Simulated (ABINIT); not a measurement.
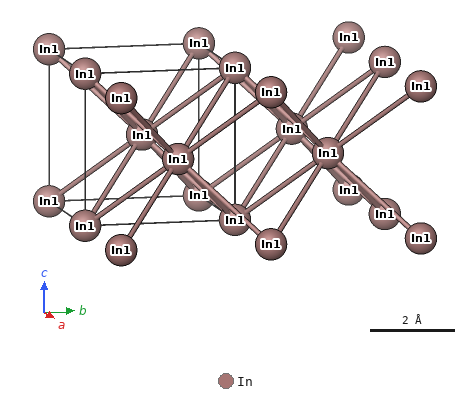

**Figure 1.** The input geometry (ball-and-stick view of the cell 2 times as large as that of the calculation, set on its symmetry axes, repeated 2 × 2 × 1, seen slightly off an axis; atoms are numbered from 1 in the order of the input). An atom can appear more than once, as a periodic image. Near neighbours in the periodic cell (some may lie outside the picture): In has 8 In at 3.19 Å.

**Elastic calculation, with input and output: In (part 1 of 3)**

The run: elastic calculation of In (1 atom in the cell). Method and program: Kohn-Sham DFT of a periodic cell, LDA, JTH PAW LDA v2.0 sp, no spin polarisation (ABINIT 10.8.3).

The structure derives from a Materials Project entry.

### What the program printed
```
.Version 10.8.3 of ABINIT
 DATASET    1 : space group Im -3 m (#229); Bravais cI (body-center cubic)
================================================================================
 Values of the parameters that define the memory need for DATASET  1.
     intxc =       0    ionmov =       0      iscf =      17    lmnmax =      13
     lnmax =       5     mgfft =      24  mpssoang =       3    mqgrid =    3001
     natom =       1  nloc_mem =       2    nspden =       1   nspinor =       1
    nsppol =       1      nsym =      48    n1xccc =       1    ntypat =       1
    occopt =       3   xclevel =       1
       mpw =         480          nfft =       13824          nkpt =         195
 PAW method is used; the additional fine FFT grid is defined by:
   mgfftf=        30    nfftf =     27000
================================================================================
================================================================================

 DATASET    2 : space group Im -3 m (#229); Bravais cI (body-center cubic)
================================================================================
 Values of the parameters that define the memory need for DATASET  2 (RF).
     intxc =       0      iscf =       7    lmnmax =      13     lnmax =       5
     mgfft =      24  mpssoang =       3    mqgrid =    3001     natom =       1
  nloc_mem =       2    nspden =       1   nspinor =       1    nsppol =       1
      nsym =      48    n1xccc =       1    ntypat =       1    occopt =       3
   xclevel =       1
      nfft =       13824          nkpt =        2920
================================================================================
================================================================================

--------------------------------------------------------------------------------
------------- Echo of variables that govern the present computation ------------
--------------------------------------------------------------------------------
 -outvars: echo values of preprocessed input variables --------
            acell      6.0346927182E+00  6.0346927182E+00  6.0346927182E+00 Bohr
              amu      1.14820000E+02
          chkprim           0
      chksymtnons           0
             ecut      1.50000000E+01 Hartree
           ecutsm      5.00000000E-01 Hartree
           getwfk1          0
           getwfk2          1
             iscf1         17
             iscf2          7
                       outvar_i_n : Printing only first  50 k-points.
              ixc           7
           jdtset        1    2
                       outvar_i_n : Printing only first  50 k-points.
           kptopt1          1
           kptopt2          2
         kptrlatt       18    0    0      0   18    0      0    0   18
          kptrlen      1.08624469E+02
            natom           1
            nband1         10
            nband2         10
           nbdbuf1          4
           nbdbuf2          2
           ndtset           2
            ngfft          24      24      24
          ngfftdg          30      30      30
             nkpt1        195
             nkpt2       2920
            nline1          6
            nline2          4
             nqpt1          0
             nqpt2          1
            nstep          80
             nsym          48
           ntypat           1
                       prtocc : prtvol=0, do not print more k-points.
                       prtocc : prtvol=0, do not print more k-points.
           occopt           3
        optdriver1          0
        optdriver2          1
        pawecutdg      3.00000000E+01 Hartree
           prtden           0
        prtebands           0
           prteig           0
            prtwf1          1
            prtwf2          0
           rfphon1          0
           rfphon2          1
           rfstrs1          0
           rfstrs2          3
            rprim     -5.7735026920E-01  5.7735026920E-01  5.7735026920E-01
                       5.7735026920E-01 -5.7735026920E-01  5.7735026920E-01
                       5.7735026920E-01  5.7735026920E-01 -5.7735026920E-01
          spgroup         229
           tolsym      1.00000000E-06
           tolvrs1     1.00000000E-11
           tolvrs2     1.00000000E-09
           tolwfr1     1.00000000E-14
           tolwfr2     0.00000000E+00
           tsmear      4.99790782E-03 Hartree
            typat      1
           useylm           1
                       outvars : Printing only first  50 k-points.
            znucl       49.00000

================================================================================

 chkinp: Checking input parameters for consistency, jdtset=   1.

 chkinp: Checking input parameters for consistency, jdtset=   2.

================================================================================
== DATASET  1 ==================================================================

--- !DatasetInfo
iteration_state: {dtset: 1, }
dimensions: {natom: 1, nkpt: 195, mband: 10, nsppol: 1, nspinor: 1, nspden: 1, mpw: 480, }
cutoff_energies: {ecut:  15.0, pawecutdg:  30.0, }
electrons: {nelect:   3.00000000E+00, charge:   0.00000000E+00, occopt:   3.00000000E+00, tsmear:   4.99790782E-03, }
meta: {optdriver: 0, ionmov: 0, optcell: 0, iscf: 17, paral_kgb: 0, }
...

 Exchange-correlation functional for the present dataset will be:
  LDA: Perdew-Wang 92 LSD fit to Ceperley-Alder data - ixc=7
  J.P.Perdew and Y.Wang, PRB 45, 13244 (1992)

 Real(R)+Recip(G) space primitive vectors, cartesian coordinates (Bohr,Bohr^-1):
 R(1)= -3.4841315  3.4841315  3.4841315  G(1)=  0.0000000  0.1435078  0.1435078
 R(2)=  3.4841315 -3.4841315  3.4841315  G(2)=  0.1435078  0.0000000  0.1435078
 R(3)=  3.4841315  3.4841315 -3.4841315  G(3)=  0.1435078  0.1435078  0.0000000
 Unit cell volume ucvol=  1.6917789E+02 bohr^3
 Angles (23,13,12)=  1.09471221E+02  1.09471221E+02  1.09471221E+02 degrees

 Coarse grid specifications (used for wave-functions):

 getcut: wavevector=  0.0000  0.0000  0.0000  ngfft=  24  24  24
         ecut(hartree)=     15.000   => boxcut(ratio)=   2.28111

 getcut : COMMENT -
  Note that boxcut > 2.2 ; recall that boxcut=Gcut(box)/Gcut(sphere) = 2
  is sufficient for exact treatment of convolution.
  Such a large boxcut is a waste : you could raise ecut
  e.g. ecut=   19.512905 Hartrees makes boxcut=2

 Fine grid specifications (used for densities):

 getcut: wavevector=  0.0000  0.0000  0.0000  ngfft=  30  30  30
         ecut(hartree)=     30.000   => boxcut(ratio)=   2.01623

--- Pseudopotential description ------------------------------------------------
- pspini: atom type   1  psp file is ./In.LDA_PW-JTH_sp.xml
 Pseudopotential format is: paw10
 basis_size (lnmax)=  5 (lmn_size= 13), orbitals=   0   0   1   1   2
 Spheres core radius: rc_sph= 2.90115454
 Shapefunction is SIN type: shapef(r)=[sin(pi*r/rshp)/(pi*r/rshp)]**2
 Radius for shape functions =  2.20905649
 Compensation charge density is not taken into account in XC energy/potential

   8.11108074E+01                                ecore*ucvol(ha*bohr**3)
--------------------------------------------------------------------------------

================================================================================

--- !BeginCycle
iteration_state: {dtset: 1, }
solver: {iscf: 17, nstep: 80, nline: 6, wfoptalg: 10, }
tolerances: {tolwfr: 1.00E-14, tolvrs: 1.00E-11, }
...

     iter   Etot(hartree)      deltaE(h)  residm     nres2
 ETOT  1  -2.1122740216536    -2.112E+00 3.906E-01 6.597E-02
 ETOT  2  -2.1362414424850    -2.397E-02 1.976E-04 7.026E-03
 ETOT  3  -2.1361265331114     1.149E-04 1.581E-07 5.868E-04
 ETOT  4  -2.1361186925486     7.841E-06 2.602E-07 2.549E-05
 ETOT  5  -2.1361183114389     3.811E-07 7.333E-08 5.228E-08
 ETOT  6  -2.1361182818155     2.962E-08 5.268E-10 1.425E-08
 ETOT  7  -2.1361182757054     6.110E-09 1.112E-10 1.977E-10
 ETOT  8  -2.1361182754079     2.975E-10 1.785E-11 4.784E-10
 ETOT  9  -2.1361182753909     1.699E-11 5.319E-13 1.424E-12
 ETOT 10  -2.1361182753875     3.396E-12 8.120E-14 4.305E-12
 ETOT 11  -2.1361182753872     2.682E-13 9.981E-15 6.121E-14

 At SCF step   11  max residual=  9.98E-15 < tolwfr=  1.00E-14 AND nres2   =  6.12E-14 < tolvrs=  1.00E-11 =>converged.

 Cartesian components of stress tensor (hartree/bohr^3)
  sigma(1 1)=  3.28178876E-06  sigma(3 2)=  0.00000000E+00
  sigma(2 2)=  3.28178876E-06  sigma(3 1)=  0.00000000E+00
  sigma(3 3)=  3.28178876E-06  sigma(2 1)=  0.00000000E+00

--- !ResultsGS
iteration_state: {dtset: 1, }
comment   : Summary of ground state results
lattice_vectors:
- [ -3.4841315,   3.4841315,   3.4841315, ]
- [  3.4841315,  -3.4841315,   3.4841315, ]
- [  3.4841315,   3.4841315,  -3.4841315, ]
lattice_lengths: [   6.03469,    6.03469,    6.03469, ]
lattice_angles: [109.471, 109.471, 109.471, ] # degrees, (23, 13, 12)
lattice_volume:   1.6917789E+02
convergence: {deltae:  2.682E-13, res2:  6.121E-14, residm:  9.981E-15, diffor: null, }
etotal    :  -2.13611828E+00
entropy   :   0.00000000E+00
fermie    :   2.22626184E-02
cartesian_stress_tensor: # hartree/bohr^3
- [  3.28178876E-06,   0.00000000E+00,   0.00000000E+00, ]
- [  0.00000000E+00,   3.28178876E-06,   0.00000000E+00, ]
- [  0.00000000E+00,   0.00000000E+00,   3.28178876E-06, ]
pressure_GPa:  -9.6554E-02
xred      :
- [  0.0000E+00,   0.0000E+00,   0.0000E+00, In]
cartesian_forces: # hartree/bohr
- [ -0.00000000E+00,  -0.00000000E+00,  -0.00000000E+00, ]
force_length_stats: {min:   0.00000000E+00, max:   0.00000000E+00, mean:   0.00000000E+00, }
...

 Integrated electronic density in atomic spheres:
 ------------------------------------------------
 Atom  Sphere_radius  Integrated_density
    1        2.90115          2.05906111

================================================================================

 ----iterations are completed or convergence reached----

 Mean square residual over all n,k,spin=   48.589E-16; max=  99.807E-16
 reduced coordinates (array xred) for    1 atoms
       0.000000000000      0.000000000000      0.000000000000
 rms dE/dt=  0.0000E+00; max dE/dt=  0.0000E+00; dE/dt below (all hartree)
    1       0.000000000000      0.000000000000      0.000000000000

 cartesian coordinates (angstrom) at end:
    1      0.00000000000000     0.00000000000000     0.00000000000000

 cartesian forces (hartree/bohr) at end:
    1     -0.00000000000000    -0.00000000000000    -0.00000000000000
 frms,max,avg= 0.0000000E+00 0.0000000E+00   0.000E+00  0.000E+00  0.000E+00 h/b

 cartesian forces (eV/Angstrom) at end:
    1     -0.00000000000000    -0.00000000000000    -0.00000000000000
 frms,max,avg= 0.0000000E+00 0.0000000E+00   0.000E+00  0.000E+00  0.000E+00 e/A
 length scales=  6.034692718186  6.034692718186  6.034692718186 bohr
              =  3.193421859100  3.193421859100  3.193421859100 angstroms
 Fermi (or HOMO) energy (hartree) =   0.02226   Average Vxc (hartree)=  -0.37819
 Eigenvalues (hartree) for nkpt= 195  k points:
 kpt#   1, nband= 10, wtk=  0.00017, kpt=  0.0000  0.0000  0.0000 (reduced coord)
  -0.34081    0.44490    0.44490    0.44490    0.50453    0.50453    0.50453    0.54447
   0.54447    0.54898
      occupation numbers for kpt#   1
   2.00000    0.00000    0.00000    0.00000    0.00000    0.00000    0.00000    0.00000
   0.00000    0.00000
 prteigrs : prtvol=0 or 1, do not print more k-points.

--- !EnergyTerms
iteration_state     : {dtset: 1, }
comment             : Components of total free energy in Hartree
kinetic             :  7.33229680889862E-01
hartree             :  7.64768319188372E-03
xc                  : -3.83044844492118E+00
Ewald energy        : -2.35016254201281E+00
psp_core            :  4.79440957558909E-01
local_psp           : -5.66208195447514E-02
PAW spherical_terms :  2.88177641849422E+00
internal            : -2.13513706634388E+00
'-kT*entropy'       : -9.81098461338007E-04
total_energy        : -2.13611816480522E+00
total_energy_eV     : -5.81267364495709E+01
...

--- !EnergyTermsDC
iteration_state     : {dtset: 1, }
comment             : '"Double-counting" decomposition of free energy'
band_energy         : -3.74998208751560E-01
Ewald energy        : -2.35016254201281E+00
psp_core            :  4.79440957558909E-01
xc_dc               : -2.39927748955364E+00
PAW spherical_terms :  2.50986010583320E+00
internal            : -2.13513717692590E+00
'-kT*entropy'       : -9.81098461338007E-04
total_energy_dc     : -2.13611827538724E+00
total_energy_dc_eV  : -5.81267394586611E+01
...

--- !EnergyTermsWithPAWCore
iteration_state     : {dtset: 1, }
comment             : 'Components of total free energy, including PAW core contributions'
Total energy        : -5.87656529465957E+03
Total energy DC     : -5.87656529477015E+03
Total energy (eV)   : -1.59909488032709E+05
Total energy DC (eV): -1.59909488035718E+05
...

 Cartesian components of stress tensor (hartree/bohr^3)
  sigma(1 1)=  3.28178876E-06  sigma(3 2)=  0.00000000E+00
  sigma(2 2)=  3.28178876E-06  sigma(3 1)=  0.00000000E+00
  sigma(3 3)=  3.28178876E-06  sigma(2 1)=  0.00000000E+00

-Cartesian components of stress tensor (GPa)         [Pressure= -9.6554E-02 GPa]
- sigma(1 1)=  9.65535589E-02  sigma(3 2)=  0.00000000E+00
- sigma(2 2)=  9.65535589E-02  sigma(3 1)=  0.00000000E+00
- sigma(3 3)=  9.65535589E-02  sigma(2 1)=  0.00000000E+00

================================================================================
== DATASET  2 ==================================================================

--- !DatasetInfo
iteration_state: {dtset: 2, }
dimensions: {natom: 1, nkpt: 2920, mband: 10, nsppol: 1, nspinor: 1, nspden: 1, mpw: 480, }
cutoff_energies: {ecut:  15.0, pawecutdg:  30.0, }
electrons: {nelect:   3.00000000E+00, charge:   0.00000000E+00, occopt:   3.00000000E+00, tsmear:   4.99790782E-03, }
meta: {optdriver: 1, rfphon: 1, rfstrs: 3, }
...

 mkfilename : getwfk/=0, take file _WFK from output of DATASET   1.

 Exchange-correlation functional for the present dataset will be:
  LDA: Perdew-Wang 92 LSD fit to Ceperley-Alder data - ixc=7
  J.P.Perdew and Y.Wang, PRB 45, 13244 (1992)

 Real(R)+Recip(G) space primitive vectors, cartesian coordinates (Bohr,Bohr^-1):
 R(1)= -3.4841315  3.4841315  3.4841315  G(1)=  0.0000000  0.1435078  0.1435078
 R(2)=  3.4841315 -3.4841315  3.4841315  G(2)=  0.1435078  0.0000000  0.1435078
 R(3)=  3.4841315  3.4841315 -3.4841315  G(3)=  0.1435078  0.1435078  0.0000000
 Unit cell volume ucvol=  1.6917789E+02 bohr^3
 Angles (23,13,12)=  1.09471221E+02  1.09471221E+02  1.09471221E+02 degrees
 setup1 : take into account q-point for computing boxcut.

 Coarse grid specifications (used for wave-functions):

 getcut: wavevector=  0.0000  0.0000  0.0000  ngfft=  24  24  24
         ecut(hartree)=     15.000   => boxcut(ratio)=   2.28111

 getcut : COMMENT -
  Note that boxcut > 2.2 ; recall that boxcut=Gcut(box)/Gcut(sphere) = 2
  is sufficient for exact treatment of convolution.
  Such a large boxcut is a waste : you could raise ecut
  e.g. ecut=   19.512905 Hartrees makes boxcut=2

 Fine grid specifications (used for densities):

 getcut: wavevector=  0.0000  0.0000  0.0000  ngfft=  30  30  30
         ecut(hartree)=     30.000   => boxcut(ratio)=   2.01623
--------------------------------------------------------------------------------

 symkchk : k-point set has full space-group symmetry.

 ==>  initialize data related to q vector <==

 The list of irreducible perturbations for this q vector is:
    1)    idir= 1    ipert=   1
    2)    idir= 1    ipert=   4
    3)    idir= 2    ipert=   4
    4)    idir= 3    ipert=   4
    5)    idir= 1    ipert=   5
    6)    idir= 2    ipert=   5
    7)    idir= 3    ipert=   5

================================================================================

 The perturbation idir=   2  ipert=   1 is
 symmetric of a previously calculated perturbation.
 So, its SCF calculation is not needed.

 The perturbation idir=   3  ipert=   1 is
 symmetric of a previously calculated perturbation.
 So, its SCF calculation is not needed.

--------------------------------------------------------------------------------
 Perturbation wavevector (in red.coord.)   0.000000  0.000000  0.000000
 Perturbation : displacement of atom   1   along direction   1
 Found     6 symmetries that leave the perturbation invariant.
 symkpt : the number of k-points, thanks to the symmetries,
 is reduced to   580 .

--------------------------------------------------------------------------------

--------------------------------------------------------------------------------

 dfpt_looppert : total number of electrons, from k and k+q
  fully or partially occupied states are    3.000000E+00 and    3.000000E+00.
 Initialisation of the first-order wave-functions :
  ireadwf=   0

--- !BeginCycle
iteration_state: {dtset: 2, }
solver: {iscf: 7, nstep: 80, nline: 4, wfoptalg: 10, }
tolerances: {tolvrs: 1.00E-09, }
...

     iter   2DEtotal(Ha)        deltaE(Ha) residm    vres2
-ETOT  1  7.33397503096711E-03 -3.869E+00 5.842E-02 4.703E+01
 ETOT  2  5.69255888011355E-03 -1.641E-03 2.676E-03 9.594E+00
 ETOT  3  4.55077490483546E-03 -1.142E-03 2.594E-04 5.037E-02
 ETOT  4  4.54314167448189E-03 -7.633E-06 8.318E-06 6.981E-03
 ETOT  5  4.54197266257950E-03 -1.169E-06 9.073E-07 3.129E-05
 ETOT  6  4.54194801341856E-03 -2.465E-08 3.160E-09 3.311E-06
 ETOT  7  4.54194586217227E-03 -2.151E-09 7.756E-12 5.813E-08
 ETOT  8  4.54194583750933E-03 -2.466E-11 1.623E-11 5.081E-09
 ETOT  9  4.54194583106116E-03 -6.449E-12 1.155E-13 1.666E-10

 At SCF step    9       vres2   =  1.67E-10 < tolvrs=  1.00E-09 =>converged.
================================================================================
```

Run time: the LDA elastic-constant run behind this needed 81 s on 4 MPI ranks of Intel Xeon 6975P-C (Granite Rapids). The host was shared with other jobs, which can slow a run.
